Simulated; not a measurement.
Run report: C4H2Cd, single-point calculation

System: C4H2Cd (Cd(CCH)2).
Method: RKS BLYP-D4/def2-TZVP.

The geometry comes from this level: PBE-D4/def2-SVP.

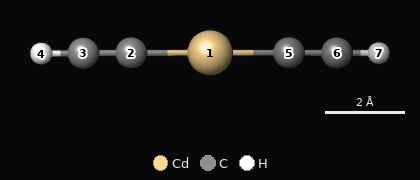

Fig. 1: The input geometry (ball-and-stick view, seen on its broad side; atoms are numbered from 1 in the order of the input). Sticks mark near contacts. Bond lengths as drawn: C–C 1.23 Å, C–Cd 2.03 Å and C–H 1.08 Å.

Input file
```yaml
crystal:
  periodic: [false, false, false]
  atoms:
    - {symbol: Cd, position_ang: [-0.006856, -0.002940, -0.000025]}
    - {symbol: C, position_ang: [-0.002487, -0.021316, 2.028706]}
    - {symbol: C, position_ang: [0.003709, -0.028654, 3.260297]}
    - {symbol: H, position_ang: [0.010159, -0.036580, 4.342899]}
    - {symbol: C, position_ang: [-0.007667, 0.017172, -2.028745]}
    - {symbol: C, position_ang: [-0.000491, 0.030097, -3.260286]}
    - {symbol: H, position_ang: [0.003614, 0.042220, -4.342857]}
basis:
  gaussian: {orbitals: def2-TZVP, initial_orbitals: start.molden}
hamiltonian: {xc: {name: BLYP}, dispersion: d4}
scf: {omitted_lower_state_checks: [starts]}
output: {orbitals: {seedname: orbitals}}
```

Launch command:
```bash
dft run in.yaml --threads 4 --pin off --events-out ev --progress --plain --max-ram 3916MiB
```

Log
```
Functional definition: BLYP
  name "BLYP"
  cite "Becke, Phys. Rev. A 38, 3098 (1988) doi:10.1103/PhysRevA.38.3098"
  cite "Lee, Yang & Parr, Phys. Rev. B 37, 785 (1988) doi:10.1103/PhysRevB.37.785"
  parameter beta = 0.0042
  parameter a = 0.04918
  parameter b = 0.132
  parameter c = 0.2533
  parameter d = 0.349
  exchange = b88_x(beta = beta)
  correlation = lyp_c(a = a, b = b, c = c, d = d)
these checks for a lower state are left out or cut short: starts
1177 factors; their error is unknown
mean field evaluation 1: about -8740.5518 eV, gradient 1.3e1 eV
mean field evaluation 2: about -8740.7940 eV, gradient 2.2e-1 eV
mean field evaluation 4: about -8740.7744 eV, gradient 6.7e-4 eV
mean field -8740.77443513 eV, -321.2175357814 hartree, gradient 1.0e-5 eV, S^2 0.000000; 0 other end points of the search recorded, 0 dependent functions left out
reference -8740.77479461 eV, -321.2175489919 hartree; 23, 23 occupied and 153, 153 virtual orbitals, 1177 factors
Total energy: -8741.08707037 eV, -321.2290249144 hartree
Checks for a lower state left out: starts
```

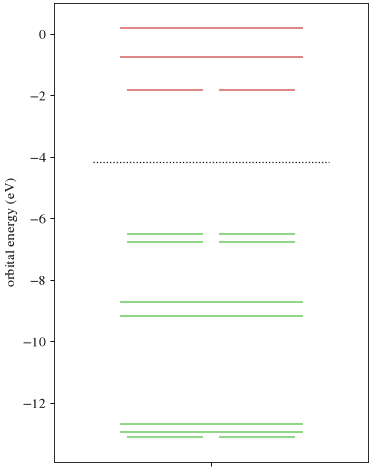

Fig. 2: Orbital energies near the frontier; the dotted line parts filled from empty levels, and levels within 0.02 eV of each other stand side by side. Highest filled −6.52 eV, lowest empty −1.84 eV, 4.68 eV apart.

Results in brief

```csv
quantity,value
outcome,converged
total energy,−8741.0871 eV
mean-field energy,−8740.7748 eV
dispersion energy,−0.3123 eV
SCF solution under orbital rotations,stable
HOMO,−6.52 eV
LUMO,−1.84 eV
hardware,"4 threads of Arm Neoverse V1, 23 GiB of memory available, shared host"
wall time,1.4 s (CPU time 5 s)
peak memory,0.36 GiB
```
